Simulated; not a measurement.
## Molecular dynamics, with input and output: C$_{2}$H$_{4}$AlBrO (part 1 of 2)

C$_{2}$H$_{4}$AlBrO, SMILES C[CH]1[O][Al]1[Br], computed with RKS PBE-d3bjatm/6-31G*.

The geometry comes from this level: PBE0-D4/def2-TZVP.

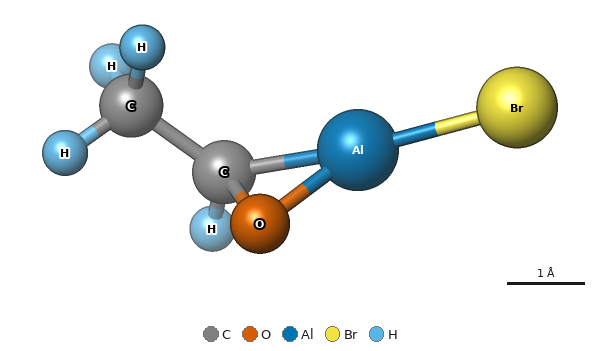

Figure 1. The structure as given in the input (ball-and-stick view, seen at a tilt). Sticks mark near contacts. Bond lengths as drawn: Al–Br 2.22 Å, Al–C 1.89 Å, Al–O 1.70 Å, C–C 1.50 Å, C–H 1.09 to 1.10 Å and C–O 1.50 Å.

## Input
```yaml
crystal:
  periodic: [false, false, false]
  atoms:
    - {symbol: C, position_ang: [-1.221976, -0.430776, 0.040440]}
    - {symbol: C, position_ang: [0.227677, -0.401057, -0.334487]}
    - {symbol: O, position_ang: [1.156768, -0.432898, 0.838396]}
    - {symbol: Al, position_ang: [1.466501, 0.989837, -0.034322]}
    - {symbol: Br, position_ang: [2.784324, 2.776187, 0.114526]}
    - {symbol: H, position_ang: [-1.844651, -0.339379, -0.853740]}
    - {symbol: H, position_ang: [-1.494520, 0.371484, 0.729157]}
    - {symbol: H, position_ang: [-1.464639, -1.384632, 0.524126]}
    - {symbol: H, position_ang: [0.479017, -1.195066, -1.041197]}
basis:
  gaussian: {orbitals: "6-31G*"}
hamiltonian: {xc: {name: PBE}, dispersion: d3bjatm}
md: {timestep: 0.5 fs, n_steps: 30, ensemble: nvt_nose_hoover, temperature: 1000, initial_velocities: maxwell_boltzmann, seed: 718}
```

Command:
```bash
dft run in.yaml --threads 4 --pin off --events-out ev --progress --plain --max-ram 10444MiB
```

## Log
```
Functional definition: PBE
  name "PBE"
  cite "Perdew, Burke & Ernzerhof, Phys. Rev. Lett. 77, 3865 (1996) doi:10.1103/PhysRevLett.77.3865"
  parent pbe
  parameter kappa = 0.804
  parameter beta = 0.06672455060314922
  exchange = pbe_x(kappa = kappa, mu = beta*pi^2/3)
  correlation = pbe_c(beta = beta)
1199 factors; their error is unknown
mean field evaluation 1: about -80790.8383 eV, gradient 7.1e1 eV
mean field evaluation 2: about -80648.4133 eV, gradient 2.1e2 eV
mean field evaluation 4: about -80801.0769 eV, gradient 3.0e1 eV
mean field evaluation 8: about -80802.7769 eV, gradient 3.3e-1 eV
mean field evaluation 16: about -80802.7189 eV, gradient 1.7e-4 eV
mean field -80802.71885021 eV, -2969.4451476953 hartree, gradient 6.6e-5 eV, S^2 0.000000; 0 other end points of the search recorded, 0 dependent functions left out
the calculation of the forces begins
reference -80802.71888862 eV, -2969.4451491068 hartree; 36, 36 occupied and 71, 71 virtual orbitals, 1199 factors
md step     0: t =     0.00 fs  T =  1000.0 K  F+E_penalty+E_count = -80802.89786982 eV  E_kin = 0.904820 eV  conserved = -80801.99304983 eV  (29 SCF iters)
these checks for a lower state are left out or cut short: starts, cluster_reference, orbital_swaps, neighbouring_geometries, increment
1199 factors; their error is unknown
mean field -80802.69490483 eV, -2969.4442677188 hartree, gradient 1.1e-5 eV, S^2 0.000000; 0 other end points of the search recorded, 0 dependent functions left out
the calculation of the forces begins
reference -80802.69494330 eV, -2969.4442691324 hartree; 36, 36 occupied and 71, 71 virtual orbitals, 1199 factors
md step     1: t =     0.50 fs  T =   974.0 K  F+E_penalty+E_count = -80802.87401236 eV  E_kin = 0.881302 eV  conserved = -80801.99271064 eV  (32 SCF iters)
[... from here on the SCF iterations and repeated set-up lines of each step are left out, up to the last step ...]
md step     2: t =     1.00 fs  T =   913.3 K  F+E_penalty+E_count = -80802.81843252 eV  E_kin = 0.826413 eV  conserved = -80801.99202127 eV  (32 SCF iters)
md step     3: t =     1.50 fs  T =   829.2 K  F+E_penalty+E_count = -80802.74149539 eV  E_kin = 0.750270 eV  conserved = -80801.99123198 eV  (32 SCF iters)
md step     4: t =     2.00 fs  T =   734.8 K  F+E_penalty+E_count = -80802.65542303 eV  E_kin = 0.664891 eV  conserved = -80801.99054912 eV  (32 SCF iters)
md step     5: t =     2.50 fs  T =   642.1 K  F+E_penalty+E_count = -80802.57100371 eV  E_kin = 0.580947 eV  conserved = -80801.99009072 eV  (32 SCF iters)
md step     6: t =     3.00 fs  T =   559.1 K  F+E_penalty+E_count = -80802.49565258 eV  E_kin = 0.505842 eV  conserved = -80801.98986894 eV  (32 SCF iters)
md step     7: t =     3.50 fs  T =   490.0 K  F+E_penalty+E_count = -80802.43309060 eV  E_kin = 0.443361 eV  conserved = -80801.98982059 eV  (33 SCF iters)
md step     8: t =     4.00 fs  T =   436.0 K  F+E_penalty+E_count = -80802.38421640 eV  E_kin = 0.394479 eV  conserved = -80801.98986724 eV  (32 SCF iters)
md step     9: t =     4.50 fs  T =   396.2 K  F+E_penalty+E_count = -80802.34828145 eV  E_kin = 0.358490 eV  conserved = -80801.98996659 eV  (32 SCF iters)
md step    10: t =     5.00 fs  T =   368.8 K  F+E_penalty+E_count = -80802.32360657 eV  E_kin = 0.333713 eV  conserved = -80801.99012102 eV  (31 SCF iters)
md step    11: t =     5.50 fs  T =   351.0 K  F+E_penalty+E_count = -80802.30768658 eV  E_kin = 0.317629 eV  conserved = -80801.99034504 eV  (32 SCF iters)
md step    12: t =     6.00 fs  T =   339.2 K  F+E_penalty+E_count = -80802.29713501 eV  E_kin = 0.306874 eV  conserved = -80801.99061542 eV  (32 SCF iters)
md step    13: t =     6.50 fs  T =   329.1 K  F+E_penalty+E_count = -80802.28818358 eV  E_kin = 0.297780 eV  conserved = -80801.99083297 eV  (32 SCF iters)
md step    14: t =     7.00 fs  T =   318.2 K  F+E_penalty+E_count = -80802.27825838 eV  E_kin = 0.287939 eV  conserved = -80801.99083116 eV  (32 SCF iters)
md step    15: t =     7.50 fs  T =   307.9 K  F+E_penalty+E_count = -80802.26841581 eV  E_kin = 0.278550 eV  conserved = -80801.99046724 eV  (32 SCF iters)
md step    16: t =     8.00 fs  T =   305.2 K  F+E_penalty+E_count = -80802.26519914 eV  E_kin = 0.276109 eV  conserved = -80801.98978868 eV  (32 SCF iters)
md step    17: t =     8.50 fs  T =   321.8 K  F+E_penalty+E_count = -80802.27953628 eV  E_kin = 0.291203 eV  conserved = -80801.98914148 eV  (32 SCF iters)
md step    18: t =     9.00 fs  T =   368.3 K  F+E_penalty+E_count = -80802.32134885 eV  E_kin = 0.333268 eV  conserved = -80801.98902029 eV  (29 SCF iters)
md step    19: t =     9.50 fs  T =   446.2 K  F+E_penalty+E_count = -80802.39227296 eV  E_kin = 0.403706 eV  conserved = -80801.98967342 eV  (32 SCF iters)
md step    20: t =    10.00 fs  T =   544.4 K  F+E_penalty+E_count = -80802.48211760 eV  E_kin = 0.492590 eV  conserved = -80801.99084864 eV  (32 SCF iters)
md step    21: t =    10.50 fs  T =   643.4 K  F+E_penalty+E_count = -80802.57257418 eV  E_kin = 0.582180 eV  conserved = -80801.99198570 eV  (32 SCF iters)
md step    22: t =    11.00 fs  T =   723.7 K  F+E_penalty+E_count = -80802.64550392 eV  E_kin = 0.654787 eV  conserved = -80801.99263053 eV  (32 SCF iters)
md step    23: t =    11.50 fs  T =   773.1 K  F+E_penalty+E_count = -80802.68990358 eV  E_kin = 0.699516 eV  conserved = -80801.99266316 eV  (32 SCF iters)
md step    24: t =    12.00 fs  T =   789.6 K  F+E_penalty+E_count = -80802.70406811 eV  E_kin = 0.714488 eV  conserved = -80801.99224256 eV  (32 SCF iters)
md step    25: t =    12.50 fs  T =   779.0 K  F+E_penalty+E_count = -80802.69347116 eV  E_kin = 0.704889 eV  conserved = -80801.99163978 eV  (32 SCF iters)
md step    26: t =    13.00 fs  T =   750.6 K  F+E_penalty+E_count = -80802.66676149 eV  E_kin = 0.679120 eV  conserved = -80801.99109284 eV  (32 SCF iters)
md step    27: t =    13.50 fs  T =   713.1 K  F+E_penalty+E_count = -80802.63211859 eV  E_kin = 0.645233 eV  conserved = -80801.99072283 eV  (33 SCF iters)
md step    28: t =    14.00 fs  T =   673.0 K  F+E_penalty+E_count = -80802.59527328 eV  E_kin = 0.608956 eV  conserved = -80801.99052811 eV  (33 SCF iters)
md step    29: t =    14.50 fs  T =   633.8 K  F+E_penalty+E_count = -80802.55936194 eV  E_kin = 0.573499 eV  conserved = -80801.99043634 eV  (33 SCF iters)
these checks for a lower state are left out or cut short: starts, cluster_reference, orbital_swaps, neighbouring_geometries, increment
1199 factors; their error is unknown
mean field -80802.34844585 eV, -2969.4315355863 hartree, gradient 1.3e-5 eV, S^2 0.000000; 0 other end points of the search recorded, 0 dependent functions left out
the calculation of the forces begins
reference -80802.34848486 eV, -2969.4315370195 hartree; 36, 36 occupied and 71, 71 virtual orbitals, 1199 factors
1199 factors; their error is unknown
mean field evaluation 256: about -80802.3694 eV, gradient 4.0e0 eV
mean field -80802.34844585 eV, -2969.4315355862 hartree, gradient 2.1e-5 eV, S^2 0.000000; 1 other end points of the search recorded, 0 dependent functions left out
the calculation of the forces begins
reference -80802.34848486 eV, -2969.4315370195 hartree; 36, 36 occupied and 71, 71 virtual orbitals, 1199 factors
md step    30: t =    15.00 fs  T =   597.3 K  F+E_penalty+E_count = -80802.52587144 eV  E_kin = 0.540416 eV  conserved = -80801.99038093 eV  (29 SCF iters)
```

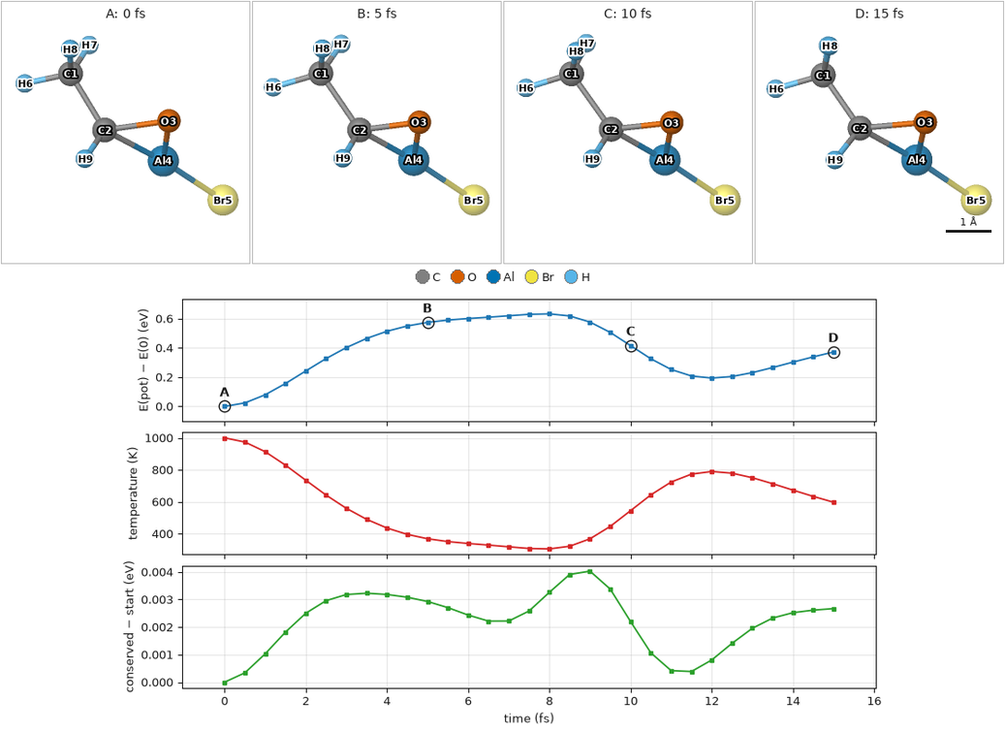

Figure 2. Frames of the molecular dynamics (ball-and-stick, seen at a tilt) above the curves, on which the letters mark them. The trajectory kept here has 31 frames over 15 fs. The temperature starts at 1000 K, ranges from 305 to 1000 K and averages 586 K over the second half. The potential energy ends 0.372 eV above its first value. The conserved quantity stays within 0.004 eV. After an unweighted best fit of the last frame on the first, the root-mean-square displacement is 0.15 Å, and H7 has moved furthest (0.27 Å).

```
Total energy: -80802.52591044 eV, -2969.4380572896 hartree
Atom 0 at    -1.224922    -0.384694    -0.004598 Å, force    -1.792033    -2.109466     0.802485 eV/Å
Atom 1 at     0.221389    -0.386277    -0.280202 Å, force     0.775754     0.131707    -0.785074 eV/Å
Atom 2 at     1.237678    -0.524906     0.863979 Å, force    -0.611609     1.048854    -1.048722 eV/Å
Atom 3 at     1.441092     1.032917    -0.024619 Å, force    -0.070489    -1.184507     0.653559 eV/Å
Atom 4 at     2.780862     2.769259     0.108987 Å, force     0.537227     0.692347     0.100355 eV/Å
Atom 5 at    -1.792442    -0.427053    -0.977142 Å, force     0.448156    -0.569226     0.451487 eV/Å
Atom 6 at    -1.746530     0.450935     0.472617 Å, force     0.550174     0.374008     0.695743 eV/Å
Atom 7 at    -1.422585    -1.367405     0.658441 Å, force    -0.085810     1.705640    -1.319693 eV/Å
Atom 8 at     0.417194    -1.072906    -1.132404 Å, force     0.248631    -0.089358     0.449860 eV/Å
Dipole moment:    -0.214034     0.219899    -0.308223 e Å
```

## Trajectory as extended XYZ (Å, eV, eV/Å), 31 frames, from step=0 to step=30
```
9
Properties=species:S:1:pos:R:3:forces:R:3 step=0 time_fs=0.0 energy=-80802.89787 temperature=1000.0
C    -1.2220   -0.4308    0.0404    0.0119   0.0649  -0.0320
C     0.2277   -0.4011   -0.3345   -0.3429  -0.1856  -0.2249
O     1.1568   -0.4329    0.8384    0.1524  -0.7873   0.8635
Al    1.4665    0.9898   -0.0343    0.2455   0.8898  -0.5145
Br    2.7843    2.7762    0.1145    0.2567   0.3218   0.0690
H    -1.8447   -0.3394   -0.8537   -0.2219   0.0244  -0.2901
H    -1.4945    0.3715    0.7292   -0.0936   0.2603   0.2263
H    -1.4646   -1.3846    0.5241   -0.0862  -0.3271   0.1629
H     0.4790   -1.1951   -1.0412    0.0782  -0.2612  -0.2602
9
Properties=species:S:1:pos:R:3:forces:R:3 step=1 time_fs=0.5 energy=-80802.87401 temperature=974.0
C    -1.2248   -0.4255    0.0388    0.1892  -0.9549  -0.0689
C     0.2348   -0.3941   -0.3281   -0.7431  -0.4500  -0.3369
O     1.1577   -0.4358    0.8348    0.2510  -0.7341   1.0929
Al    1.4638    0.9887   -0.0340    0.4355   1.1242  -0.4795
Br    2.7841    2.7759    0.1143    0.2363   0.2917   0.0669
H    -1.8394   -0.3591   -0.8662   -0.1952   0.1056  -0.1752
H    -1.4896    0.3654    0.7249   -0.2785   0.5614   0.4244
H    -1.4659   -1.4033    0.5323    0.0834   0.3338  -0.1406
H     0.4926   -1.1940   -1.0229    0.0212  -0.2777  -0.3831
9
Properties=species:S:1:pos:R:3:forces:R:3 step=2 time_fs=1.0 energy=-80802.81843 temperature=913.3
C    -1.2277   -0.4204    0.0371    0.3603  -1.8330  -0.1692
C     0.2417   -0.3872   -0.3219   -1.1352  -0.7465  -0.4852
O     1.1587   -0.4389    0.8313    0.3584  -0.6731   1.3284
Al    1.4611    0.9877   -0.0337    0.6285   1.3567  -0.4390
Br    2.7839    2.7756    0.1141    0.2168   0.2629   0.0647
H    -1.8347   -0.3786   -0.8790   -0.1481   0.1872  -0.0272
H    -1.4853    0.3606    0.7217   -0.4494   0.8284   0.5996
H    -1.4670   -1.4211    0.5401    0.2162   0.8851  -0.3873
H     0.5062   -1.1936   -1.0055   -0.0474  -0.2676  -0.4848
9
Properties=species:S:1:pos:R:3:forces:R:3 step=3 time_fs=1.5 energy=-80802.74149 temperature=829.2
C    -1.2304   -0.4156    0.0353    0.5155  -2.5246  -0.2898
C     0.2484   -0.3805   -0.3157   -1.5125  -1.0713  -0.6679
O     1.1597   -0.4420    0.8280    0.4724  -0.6057   1.5663
Al    1.4585    0.9867   -0.0334    0.8220   1.5843  -0.3938
Br    2.7838    2.7752    0.1139    0.1983   0.2358   0.0626
H    -1.8303   -0.3976   -0.8919   -0.0891   0.2706   0.1405
H    -1.4821    0.3578    0.7199   -0.5923   1.0252   0.7192
H    -1.4675   -1.4368    0.5470    0.3127   1.3157  -0.5730
H     0.5197   -1.1938   -0.9892   -0.1270  -0.2300  -0.5640
9
Properties=species:S:1:pos:R:3:forces:R:3 step=4 time_fs=2.0 energy=-80802.65542 temperature=734.8
C    -1.2331   -0.4114    0.0335    0.6456  -3.0051  -0.3814
C     0.2549   -0.3740   -0.3096   -1.8692  -1.4166  -0.8795
O     1.1608   -0.4453    0.8250    0.5903  -0.5330   1.8022
Al    1.4560    0.9860   -0.0332    1.0131   1.8033  -0.3445
Br    2.7836    2.7750    0.1137    0.1812   0.2107   0.0605
H    -1.8261   -0.4160   -0.9045   -0.0271   0.3559   0.3121
H    -1.4803    0.3575    0.7198   -0.6953   1.1212   0.7544
H    -1.4673   -1.4493    0.5526    0.3772   1.6310  -0.7021
H     0.5329   -1.1946   -0.9743   -0.2157  -0.1672  -0.6216
9
Properties=species:S:1:pos:R:3:forces:R:3 step=5 time_fs=2.5 energy=-80802.57100 temperature=642.1
C    -1.2356   -0.4078    0.0317    0.7457  -3.2696  -0.4057
C     0.2609   -0.3678   -0.3038   -2.2010  -1.7718  -1.1116
O     1.1620   -0.4486    0.8222    0.7091  -0.4566   2.0309
Al    1.4536    0.9854   -0.0330    1.1986   2.0100  -0.2920
Br    2.7834    2.7747    0.1135    0.1657   0.1879   0.0585
H    -1.8220   -0.4336   -0.9163    0.0296   0.4416   0.4723
H    -1.4802    0.3599    0.7215   -0.7521   1.1007   0.6892
H    -1.4662   -1.4580    0.5564    0.4149   1.8420  -0.7812
H     0.5456   -1.1957   -0.9609   -0.3105  -0.0842  -0.6604
9
Properties=species:S:1:pos:R:3:forces:R:3 step=6 time_fs=3.0 energy=-80802.49565 temperature=559.1
C    -1.2380   -0.4048    0.0297    0.8173  -3.3310  -0.3459
C     0.2665   -0.3620   -0.2981   -2.5045  -2.1241  -1.3535
O     1.1633   -0.4520    0.8197    0.8253  -0.3775   2.2467
Al    1.4512    0.9849   -0.0328    1.3753   2.2003  -0.2371
Br    2.7832    2.7744    0.1133    0.1522   0.1679   0.0568
H    -1.8179   -0.4501   -0.9270    0.0747   0.5253   0.6081
H    -1.4819    0.3648    0.7249   -0.7627   0.9678   0.5256
H    -1.4641   -1.4622    0.5584    0.4299   1.9597  -0.8162
H     0.5576   -1.1971   -0.9490   -0.4075   0.0116  -0.6844
9
Properties=species:S:1:pos:R:3:forces:R:3 step=7 time_fs=3.5 energy=-80802.43309 temperature=490.0
C    -1.2402   -0.4025    0.0277    0.8678  -3.2161  -0.2088
C     0.2716   -0.3565   -0.2928   -2.7771  -2.4600  -1.5940
O     1.1647   -0.4554    0.8176    0.9352  -0.2971   2.4435
Al    1.4490    0.9847   -0.0327    1.5396   2.3701  -0.1804
Br    2.7831    2.7741    0.1131    0.1409   0.1509   0.0554
H    -1.8135   -0.4653   -0.9362    0.1038   0.6042   0.7096
H    -1.4854    0.3721    0.7295   -0.7329   0.7450   0.2833
H    -1.4609   -1.4618    0.5585    0.4252   1.9909  -0.8108
H     0.5685   -1.1984   -0.9388   -0.5024   0.1122  -0.6979
9
Properties=species:S:1:pos:R:3:forces:R:3 step=8 time_fs=4.0 energy=-80802.38422 temperature=436.0
C    -1.2422   -0.4008    0.0256    0.9079  -2.9577  -0.0191
C     0.2761   -0.3516   -0.2877   -3.0166  -2.7666  -1.8221
O     1.1663   -0.4589    0.8159    1.0353  -0.2162   2.6154
Al    1.4469    0.9847   -0.0326    1.6882   2.5151  -0.1227
Br    2.7829    2.7738    0.1129    0.1319   0.1372   0.0542
H    -1.8089   -0.4791   -0.9438    0.1145   0.6753   0.7707
H    -1.4907    0.3812    0.7349   -0.6724   0.4661  -0.0064
H    -1.4568   -1.4566    0.5566    0.4021   1.9372  -0.7654
H     0.5783   -1.1995   -0.9303   -0.5909   0.2096  -0.7045
```

Time and hardware: the run behind this (9 atoms in its input) took 35 s (wall time) on 4 threads of Arm Neoverse V1. The host was shared with other jobs. The program was a development build.
